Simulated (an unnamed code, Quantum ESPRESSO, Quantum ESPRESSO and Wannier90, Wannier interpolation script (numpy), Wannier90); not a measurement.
# CrB2: anomalous Hall and Nernst conductivities from Wannier functions

Aim: the intrinsic anomalous Hall and Nernst conductivities of CrB2, and how far they are converged.

Calculated with Quantum ESPRESSO and Wannier90; PBE, plane waves, spinors with spin–orbit coupling; Wannier interpolation.

## Step 1: Set-up

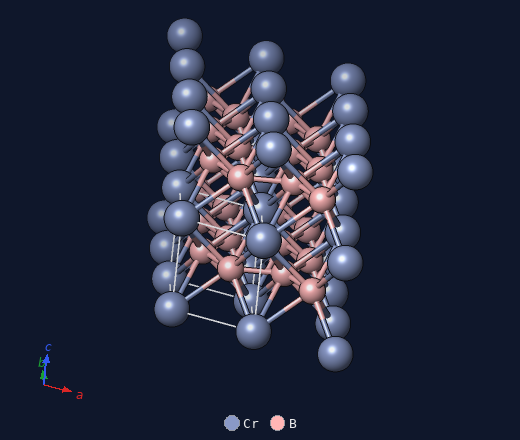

The cell as given, slightly off an axis (chromium light blue, boron pink). 2×3×2 cells are drawn. Some periodic images of atoms are drawn too.

The cell is taken from the Crystallography Open Database. 

## Step 2: The state with spin–orbit coupling

Anomalous and spin Hall currents need spin–orbit coupling here, so the states are spinors from the start. The run fixes the density and the energy scale for the windows of the Wannier step. With the coupling on, the direction of the moments lowers the symmetry and decides which components may be finite.

Starting order: parallel moments, majority spin along (0.00, 0.00, 1.00).

File scf.in:

```
&control
  calculation = 'scf', prefix = 'w', outdir = './tmp', pseudo_dir = './pseudo'
/
&system
  ibrav = 0, nat = 3, ntyp = 2
  ecutwfc = 71
  occupations = 'smearing', smearing = 'mv', degauss = 0.009996
  nbnd = 45
  noncolin = .true., lspinorb = .true.
  starting_magnetization(1) = 0.268, angle1(1) = 0.0000, angle2(1) = 0.0000
/
&electrons
  conv_thr = 1e-09, mixing_beta = 0.4, mixing_mode = 'local-TF', electron_maxstep = 100
/
CELL_PARAMETERS angstrom
 2.97000000 0.00000000 0.00000000
 -1.48500000 2.57209545 0.00000000
 0.00000000 0.00000000 3.07000000
ATOMIC_SPECIES
 Cr 1.0 Cr.upf
 B 1.0 B.upf
ATOMIC_POSITIONS crystal
 Cr 0.00000000 0.00000000 0.00000000
 B 0.33333333 0.66666667 0.50000000
 B 0.66666667 0.33333333 0.50000000
K_POINTS automatic
 7 7 6 0 0 0
```

On the command line:

```
> OMP_NUM_THREADS=1 mpirun -n 4 pw.x -nk 4 -in scf.in > scf.out
```

What it wrote:

```text
[excerpt: banner, timings and solver notes left out]
Program PWSCF v.7.5 starts
     bravais-lattice index     =            0
     lattice parameter (alat)  =       5.6125  a.u.
     unit-cell volume          =     158.2627 (a.u.)^3
     number of atoms/cell      =            3
     number of atomic types    =            2
     number of electrons       =        20.00
     number of Kohn-Sham states=           45
     kinetic-energy cutoff     =      71.0000  Ry
     charge density cutoff     =     284.0000  Ry
     scf convergence threshold =      1.0E-09
     mixing beta               =       0.4000
     number of iterations used =            8  local-TF  mixing
     Exchange-correlation= PBE
                           (   1   4   3   4   0   0   0)
     Noncollinear calculation with spin-orbit
     celldm(1)=   5.612487  celldm(2)=   0.000000  celldm(3)=   0.000000
     celldm(4)=   0.000000  celldm(5)=   0.000000  celldm(6)=   0.000000
     crystal axes: (cart. coord. in units of alat)
               a(1) = (   1.000000   0.000000   0.000000 )
               a(2) = (  -0.500000   0.866025   0.000000 )
               a(3) = (   0.000000   0.000000   1.033670 )
     reciprocal axes: (cart. coord. in units 2 pi/alat)
               b(1) = (  1.000000  0.577350 -0.000000 )
               b(2) = (  0.000000  1.154701  0.000000 )
               b(3) = (  0.000000 -0.000000  0.967427 )
     PseudoPot. # 1 for Cr read from file:
     ./pseudo/Cr.upf
     Pseudo is Norm-conserving + core correction, Zval = 14.0
     Generated using ONCVPSP code by D. R. Hamann
     PseudoPot. # 2 for B  read from file:
     ./pseudo/B.upf
     Pseudo is Norm-conserving + core correction, Zval =  3.0
     Generated using ONCVPSP code by D. R. Hamann
     atomic species   valence    mass     pseudopotential
     Cr               14.00     1.00000     Cr( 1.00)
     B                 3.00     1.00000     B ( 1.00)
     24 Sym. Ops., with inversion, found
   Cartesian axes
     site n.     atom                  positions (alat units)
         1        Cr     tau(   1) = (   0.0000000   0.0000000   0.0000000  )
         2        B      tau(   2) = (  -0.0000000   0.5773503   0.5168350  )
         3        B      tau(   3) = (   0.5000000   0.2886751   0.5168350  )
     number of k points=    32  Marzari-Vanderbilt smearing, width (Ry)=  0.0100
                       cart. coord. in units 2pi/alat
        k(    1) = (   0.0000000   0.0000000   0.0000000), wk =   0.0034014
[... cut ...]
   -56.2516 -54.3827 -28.1218 -27.8524 -27.3415 -26.0265 -25.6913 -25.4826
     6.2429   6.2953   7.9348   8.0099   8.9534   9.1627  12.6582  13.2254
    13.4036  14.2094  15.6555  16.4514  16.5470  17.4156  17.9581  18.4822
    20.4765  21.3093  21.4129  21.9998  25.9567  26.3677  26.7548  26.9577
    26.9983  27.3377  28.6314  28.9840  31.4048  31.6280  32.6960  32.8961
    35.5583  35.6199  37.3121  37.8842  42.3395
          k = 0.2857 0.4949 0.3225 (  1590 PWs)   bands (ev):
   -56.2482 -54.3791 -28.1182 -27.8925 -27.3355 -26.0242 -25.7379 -25.4756
     6.5019   6.5653   8.0363   8.1377   9.5320   9.6821  12.0218  12.4085
    12.5330  13.2152  16.0559  16.9588  17.6706  18.3230  18.7048  19.0190
    19.1776  20.1365  20.2885  21.1035  23.4479  23.9832  27.0259  27.2109
    27.3612  27.3845  30.4956  30.6770  33.3431  33.5246  33.5796  33.8014
    35.6189  35.6805  40.7547  40.8897  41.1598
          k = 0.2857 0.4949-0.4837 (  1596 PWs)   bands (ev):
   -56.2466 -54.3774 -28.1164 -27.9127 -27.3325 -26.0230 -25.7611 -25.4722
     6.6129   6.6925   8.0903   8.2082   9.9467  10.0310  11.6926  12.0017
    12.2013  12.8235  16.0628  17.4578  18.3097  18.6078  18.6670  19.1255
    19.4160  19.4525  19.8263  20.7396  22.2706  22.8150  26.8250  26.9196
    27.5315  27.5896  31.2169  31.3225  34.5044  34.6609  34.7143  34.9198
    35.5573  35.6487  40.9479  41.1391  41.4131
     the Fermi energy is    16.5537 ev
!    total energy              =    -189.81670742 Ry
     estimated scf accuracy    <          7.3E-10 Ry
     smearing contrib. (-TS)   =       0.00009170 Ry
     internal energy E=F+TS    =    -189.81679912 Ry
     The total energy is F=E-TS. E is the sum of the following terms:
     one-electron contribution =     -66.77462555 Ry
     hartree contribution      =      44.83244792 Ry
     xc contribution           =     -31.50863752 Ry
     ewald contribution        =    -136.36598397 Ry
     total magnetization       =     0.00     0.00     1.66 Bohr mag/cell
     absolute magnetization    =     1.83 Bohr mag/cell
     convergence has been achieved in  11 iterations
     XML data file, charge density, pseudopotentials, collected wavefunctions
     Called by init_run:
     Called by electrons:
     Called by c_bands:
     Called by *egterg:
     Called by h_psi:
                                        0.00s GPU  (     365 calls)
     General routines
     Parallel routines
=------------------------------------------------------------------------------=
   JOB DONE.
=------------------------------------------------------------------------------=
=------------------------------------------------------------------------------=
   JOB DONE.
=------------------------------------------------------------------------------=
```

Wall time 14 s (4 MPI ranks of Arm Neoverse V2, shared host); 55 s of CPU time.

Numbers from this step:

| Property | Result |
| --- | --- |
| Fermi energy | 16.55 eV |
| magnetization | 0, 0, 1.66 μB |
| absolute magnetization | 1.83 μB |

Spin moment in the sphere by atom:

```tsv
atom	x (μB)	y (μB)	z (μB)	size
Cr1	0.00	0.00	1.59	1.59
B2	0.00	0.00	-0.03	0.03
B3	0.00	0.00	-0.03	0.03
```

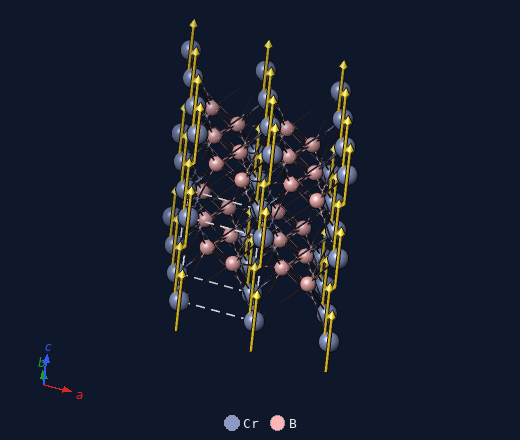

Spin moment in the sphere as arrows, the longest 1.59 μB. 2×3×2 cells are drawn. Some periodic images of atoms are drawn too.

The run ends ferromagnetic, in the typed pattern.

## Step 3: States along a path

A path that lies mostly off the mesh serves as the test of the interpolation.

File bands.in:

```
&control
  calculation = 'bands', prefix = 'w', outdir = './tmp', pseudo_dir = './pseudo', verbosity = 'low'
/
&system
  ibrav = 0, nat = 3, ntyp = 2
  ecutwfc = 71
  occupations = 'smearing', smearing = 'mv', degauss = 0.009996
  nbnd = 45
  noncolin = .true., lspinorb = .true.
  starting_magnetization(1) = 0.268, angle1(1) = 0.0000, angle2(1) = 0.0000
/
&electrons
  conv_thr = 1e-09, mixing_beta = 0.4, mixing_mode = 'local-TF', electron_maxstep = 100, diago_full_acc = .true.
/
CELL_PARAMETERS angstrom
 2.97000000 0.00000000 0.00000000
 -1.48500000 2.57209545 0.00000000
 0.00000000 0.00000000 3.07000000
ATOMIC_SPECIES
 Cr 1.0 Cr.upf
 B 1.0 B.upf
ATOMIC_POSITIONS crystal
 Cr 0.00000000 0.00000000 0.00000000
 B 0.33333333 0.66666667 0.50000000
 B 0.66666667 0.33333333 0.50000000
K_POINTS crystal_b
6
 0.00000000 0.00000000 0.00000000 10
 0.50000000 -0.00000000 0.00000000 10
 0.33333333 0.33333333 0.00000000 10
 0.00000000 0.00000000 0.00000000 10
 0.00000000 0.00000000 0.50000000 10
 0.50000000 -0.00000000 0.50000000 10
```

On the command line:

```
> OMP_NUM_THREADS=1 mpirun -n 4 pw.x -nk 4 -in bands.in > bands.out
```

What it wrote:

```text
[excerpt: banner, timings and solver notes left out]
[banner, memory and clock lines left out]
     bravais-lattice index     =            0
     lattice parameter (alat)  =       5.6125  a.u.
     unit-cell volume          =     158.2627 (a.u.)^3
     number of atoms/cell      =            3
     number of atomic types    =            2
     number of electrons       =        20.00
     number of Kohn-Sham states=           45
     kinetic-energy cutoff     =      71.0000  Ry
     charge density cutoff     =     284.0000  Ry
     Exchange-correlation= PBE
[...]
k = 0.5000 0.2887 0.4837 (  1612 PWs)   bands (ev):
   -56.2484 -54.3795 -28.1124 -27.9145 -27.3195 -26.0214 -25.7636 -25.4554
     6.1883   6.2739   8.0960   8.1139  10.9273  11.2192  11.4254  12.1061
    12.1385  12.1704  16.0975  16.4758  18.3883  18.6219  18.6931  19.0372
    19.7369  19.8713  20.0265  21.0269  21.9279  21.9855  26.8746  27.2348
    28.5792  29.0429  31.6659  31.7287  33.3438  33.4532  34.2278  34.2474
    34.4076  34.4686  40.7285  41.1074  41.6682
     XML data file, pseudopotentials, collected wavefunctions
                                        0.00s GPU  (     630 calls)
                                        0.00s GPU  (     630 calls)
```

The job ended after 18 s (4 MPI ranks; 72 s of CPU time).

## Step 4: States on the Wannier mesh

This interface needs every point of a uniform mesh, without symmetry, and many empty states for the outer window.

File nscf.in:

```
&control
  calculation = 'nscf', prefix = 'w', outdir = './tmp', pseudo_dir = './pseudo', verbosity = 'low'
/
&system
  ibrav = 0, nat = 3, ntyp = 2
  ecutwfc = 71
  occupations = 'smearing', smearing = 'mv', degauss = 0.009996
  nbnd = 78
  noncolin = .true., lspinorb = .true.
  starting_magnetization(1) = 0.268, angle1(1) = 0.0000, angle2(1) = 0.0000
  nosym = .true., noinv = .true.
/
&electrons
  conv_thr = 1e-09, mixing_beta = 0.4, mixing_mode = 'local-TF', electron_maxstep = 100, diago_full_acc = .true.
/
CELL_PARAMETERS angstrom
 2.97000000 0.00000000 0.00000000
 -1.48500000 2.57209545 0.00000000
 0.00000000 0.00000000 3.07000000
ATOMIC_SPECIES
 Cr 1.0 Cr.upf
 B 1.0 B.upf
ATOMIC_POSITIONS crystal
 Cr 0.00000000 0.00000000 0.00000000
 B 0.33333333 0.66666667 0.50000000
 B 0.66666667 0.33333333 0.50000000
K_POINTS crystal
64
 0.0000000000 0.0000000000 0.0000000000 0.01562500
 0.0000000000 0.0000000000 0.2500000000 0.01562500
 0.0000000000 0.0000000000 0.5000000000 0.01562500
 ... (the rest of the uniform mesh)
```

On the command line:

```
> OMP_NUM_THREADS=1 mpirun -n 4 pw.x -nk 4 -in nscf.in > nscf.out
```

What it wrote:

```text
[excerpt: banner, timings and solver notes left out]
[banner, memory and clock lines left out]
     bravais-lattice index     =            0
     lattice parameter (alat)  =       5.6125  a.u.
     unit-cell volume          =     158.2627 (a.u.)^3
     number of atoms/cell      =            3
     number of atomic types    =            2
     number of electrons       =        20.00
     number of Kohn-Sham states=           78
     kinetic-energy cutoff     =      71.0000  Ry
     charge density cutoff     =     284.0000  Ry
[...]
34.9887  35.0286  39.5870  40.1542  40.8059  41.0482  42.3283  42.6594
    45.4156  45.7047  46.5256  46.6784  49.5641  49.8609  51.2104  51.4423
    52.0391  52.2682  52.3367  52.6702  54.4578  54.8800  56.2901  56.5453
    56.8593  57.0832  57.8795  58.4847  59.9679  60.2547  60.4449  60.9178
    61.9574  62.5899  63.4031  63.5260  63.8411  63.9189
     the Fermi energy is    16.5786 ev
     (compare with:    16.5537 eV, computed in scf)
     XML data file, pseudopotentials, collected wavefunctions
                                        0.00s GPU  (     580 calls)
                                        0.00s GPU  (     580 calls)
```

It took 39 s on 4 MPI ranks.

## Step 5: The interface to Wannier90

Overlaps between neighbouring points give spreads and the position operator; the spin matrices serve the spin current.

File pw2wan.in:

```
&inputpp
  outdir = './tmp', prefix = 'w', seedname = 'w'
  write_mmn = .true., write_amn = .true., write_spn = .true., spn_formatted = .true.
/
```

On the command line:

```
> OMP_NUM_THREADS=1 mpirun -n 4 pw2wannier90.x -in pw2wan.in > pw2wannier90.out
```

What it wrote:

```text
[excerpt: banner, timings and solver notes left out]
[banner, memory and clock lines left out]
     Reading nscf_save data
     ./tmp/w.save/
     IMPORTANT: XC functional enforced from input :
     Exchange-correlation= PBE
                           (   1   4   3   4   0   0   0)
     Any further DFT definition will be discarded
     Please, verify this is what you really want
     Reading collected, re-writing distributed wavefunctions
      Spin CASE ( non-collinear )
  Wannier mode is: standalone
  -----------------
  *** Reading nnkp
  -----------------
[...]
0.000000    0.000000    0.000000  1  1  1    1.000000
[... cut ...]
  *** Compute  A projections
  Number of local k points =       64
  AMN calculated
  ---------------
  *** Compute  M
  ---------------
  Number of local k points =       64
  MMN calculated
  ------------------
  *** Compute  Spin
  ------------------
  Number of local k points =       64
  SPIN calculated
  *** Orbital terms are not computed
  *** SHC terms are not computed
  ----------------
  *** Write bands
  ----------------
  *** Plot info is not printed
  *** Parity info is not printed
  ------------
  *** Stop pp
  ------------
     Internal routines:
     Internal routines:
```

Elapsed: 14 s, on 4 MPI ranks.

## Step 6: Wannier90

Wannier90 first disentangles the subspace, then fixes the gauge.

File w.win:

```
num_wann = 34
num_bands = 70
exclude_bands = 1-8
dis_win_max = 63.87
dis_froz_max = 18.55
dis_num_iter = 200
dis_conv_tol = 1e-7
dis_mix_ratio = 0.8
num_iter = 200
conv_tol = 1e-6
conv_window = 4
num_print_cycles = 50
guiding_centres = true
spinors = true
spn_formatted = true
write_u_matrices = true
begin projections
f=0.000000,0.000000,0.000000:s;p;d
f=0.333333,0.666667,0.500000:s;p
f=0.666667,0.333333,0.500000:s;p
end projections
begin unit_cell_cart
ang
 2.97000000 0.00000000 0.00000000
 -1.48500000 2.57209545 0.00000000
 0.00000000 0.00000000 3.07000000
end unit_cell_cart
begin atoms_frac
Cr 0.00000000 0.00000000 0.00000000
B 0.33333333 0.66666667 0.50000000
B 0.66666667 0.33333333 0.50000000
end atoms_frac
mp_grid = 4 4 4
begin kpoints
 0.0000000000 0.0000000000 0.0000000000
 0.0000000000 0.0000000000 0.2500000000
 0.0000000000 0.0000000000 0.5000000000
 ... (the rest of the uniform mesh)
end kpoints
```

On the command line:

```
> OMP_NUM_THREADS=1 mpirun -n 4 wannier90.x w > wannier90.out
```

What it wrote:

```text
[excerpt: banners, tables of k-points and intermediate centres left out]
                                    SYSTEM
                                    ------
                              Lattice Vectors (Ang)
                    a_1     2.970000   0.000000   0.000000
                    a_2    -1.485000   2.572095   0.000000
                    a_3     0.000000   0.000000   3.070000
                   Unit Cell Volume:      23.45211  (Ang^3)
                        Reciprocal-Space Vectors (Ang^-1)
                    b_1     2.115551   1.221414  -0.000000
                    b_2     0.000000   2.442827   0.000000
                    b_3     0.000000  -0.000000   2.046640
 *----------------------------------------------------------------------------*
 |   Site       Fractional Coordinate          Cartesian Coordinate (Ang)     |
 +----------------------------------------------------------------------------+
 | cr   1   0.00000   0.00000   0.00000   |    0.00000   0.00000   0.00000    |
 | b    1   0.33333   0.66667   0.50000   |   -0.00000   1.71473   1.53500    |
 | b    2   0.66667   0.33333   0.50000   |    1.48500   0.85737   1.53500    |
 *----------------------------------------------------------------------------*
                                ------------
                                K-POINT GRID
                                ------------
             Grid size =  4 x  4 x  4      Total points =   64
 *---------------------------------- MAIN ------------------------------------*
 |  Number of Wannier Functions               :                34             |
 |  Number of Objective Wannier Functions     :                34             |
[... cut ...]
  WF centre and spread    2  ( -0.643583,  0.088077,  0.000004 )     0.85587969
  WF centre and spread    3  ( -0.000505,  0.000740,  0.656700 )     0.86519676
  WF centre and spread    4  ( -0.000722, -0.000693,  0.697335 )     0.90227463
  WF centre and spread    5  (  0.463699,  0.306185,  0.000626 )     0.80525143
  WF centre and spread    6  (  0.658992, -0.047964,  0.003901 )     0.86068873
  WF centre and spread    7  ( -0.194557, -0.519717,  0.001669 )     0.80627692
  WF centre and spread    8  ( -0.094280, -0.654834,  0.002182 )     0.85743566
  WF centre and spread    9  (  0.000460, -0.001591, -0.659260 )     0.85116565
  WF centre and spread   10  (  0.002803, -0.001240, -0.704257 )     0.86108464
  WF centre and spread   11  ( -0.000031, -0.000004,  0.000208 )     0.59580008
  WF centre and spread   12  ( -0.000811,  0.000011,  0.000770 )     0.65151244
  WF centre and spread   13  (  0.000006,  0.000124,  0.000190 )     0.59579344
  WF centre and spread   14  (  0.000001,  0.001078,  0.000529 )     0.65146085
  WF centre and spread   15  ( -0.554561,  0.024217,  0.000059 )     0.80582493
  WF centre and spread   16  (  0.052686,  0.647064,  0.001910 )     0.85684553
  WF centre and spread   17  (  0.433668, -0.345720,  0.001243 )     0.80606761
  WF centre and spread   18  (  0.024344, -0.030501, -0.000086 )     0.69911635
  WF centre and spread   19  ( -0.309328,  1.895866,  1.664604 )     0.50787462
  WF centre and spread   20  ( -0.301549,  1.898242,  1.407022 )     0.50171044
  WF centre and spread   21  ( -0.000078,  1.714752,  1.142665 )     0.50733592
  WF centre and spread   22  (  0.000081,  1.714974,  1.922880 )     0.50103021
  WF centre and spread   23  (  0.311542,  1.892035,  1.664512 )     0.50789764
  WF centre and spread   24  (  0.309688,  1.884174,  1.406975 )     0.50130870
  WF centre and spread   25  ( -0.002221,  1.356231,  1.664603 )     0.50758382
  WF centre and spread   26  ( -0.008080,  1.361802,  1.407328 )     0.50206410
  WF centre and spread   27  (  1.794302,  0.676213,  1.664749 )     0.50714845
  WF centre and spread   28  (  1.816254,  0.656049,  1.621307 )     0.48936528
  WF centre and spread   29  (  1.485109,  0.857372,  1.142663 )     0.50730710
  WF centre and spread   30  (  1.484915,  0.857368,  1.270143 )     0.56677561
  WF centre and spread   31  (  1.173412,  0.680034,  1.664433 )     0.50813198
  WF centre and spread   32  (  1.145143,  0.670950,  1.621406 )     0.48906800
  WF centre and spread   33  (  1.487122,  1.215824,  1.664544 )     0.50794528
  WF centre and spread   34  (  1.493560,  1.244766,  1.621514 )     0.48993208
  Sum of centres and spreads ( 11.879105, 20.577463, 24.554368 )    22.23541120
         Spreads (Ang^2)       Omega I      =    17.179089268
        ================       Omega D      =     0.002865329
                               Omega OD     =     5.053456605
    Final Spread (Ang^2)       Omega Total  =    22.235411201
 Writing checkpoint file w.chk... done
 *---------------------------------------------------------------------------*
 |                               PLOTTING                                    |
 *---------------------------------------------------------------------------*
 *===========================================================================*
 *===========================================================================*
 All done: wannier90 exiting
```

Read from the output:

```yaml
gauge_invariant_spread: 17.18 Å²
diagonal_spread: 0.002865 Å²
off_diagonal_spread: 5.053 Å²
total_spread: 22.24 Å²
```

(Continued in part 2 of 3.)

[Logs and program files are shortened in this print: banners, set-up blocks, solver, clock and traceback lines can be left out without a mark of their own.]

[Logs are printed without paths, hosts, clocks, repeated set-up lines and the standing remarks that a program may print on its own settings, such as how far it seeks lower states.]

[Hosts, paths, dates, database ids (printed as entryN), source tags and the programs' standing remarks are cut or masked in the printed files.]

[Where a cell is said to come from a database of computed structures, the database is the Materials Project.]

[Lattice constants of own cells that a recipe calls measured were typed without a cited source.]
